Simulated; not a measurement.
# Neighbours in LaBiS₂O, shell by shell

LaBiS₂O (space group P4/nmm, No. 129); a = 4.003 Å and c = 13.928 Å. Cell and atoms were relaxed with PBEsol.

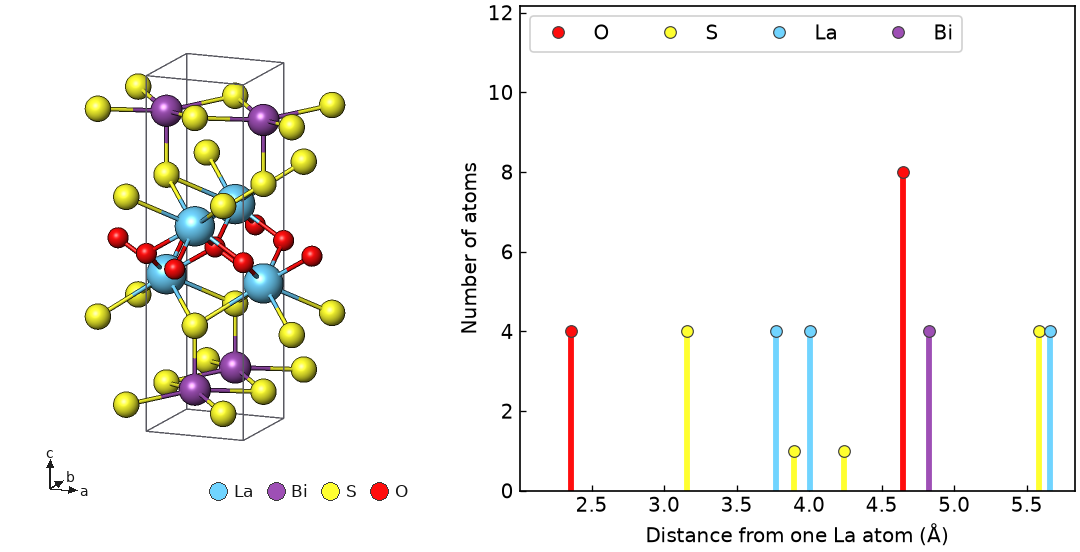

Counting outward from one La, the atoms come in shells: 4 O at 2.36 Å, 4 S at 3.16 Å, 4 La at 3.77 Å and 1 S at 3.90 Å. A pair distribution function has its peaks at these distances, each broadened by the atoms' motion. The nearest other La atoms lie 3.77 Å away, 1.60 times as far as the first shell.

| distance (Å) | element | atoms |
| --- | --- | --- |
| 2.357 | O | 4 |
| 3.161 | S | 4 |
| 3.770 | La | 4 |
| 3.898 | S | 1 |
| 4.003 | La | 4 |
| 4.242 | S | 1 |
| 4.645 | O | 8 |
| 4.825 | Bi | 4 |
| 5.587 | S | 4 |
| 5.661 | La | 4 |

Run time: 1.7 min on 4 threads of Intel Xeon at 2.50GHz (Skylake/Cascade Lake), shared host (cell relaxation, PBEsol, LaBiS2O, 10 atoms, k-mesh 6×6×2, cutoff 420 eV).
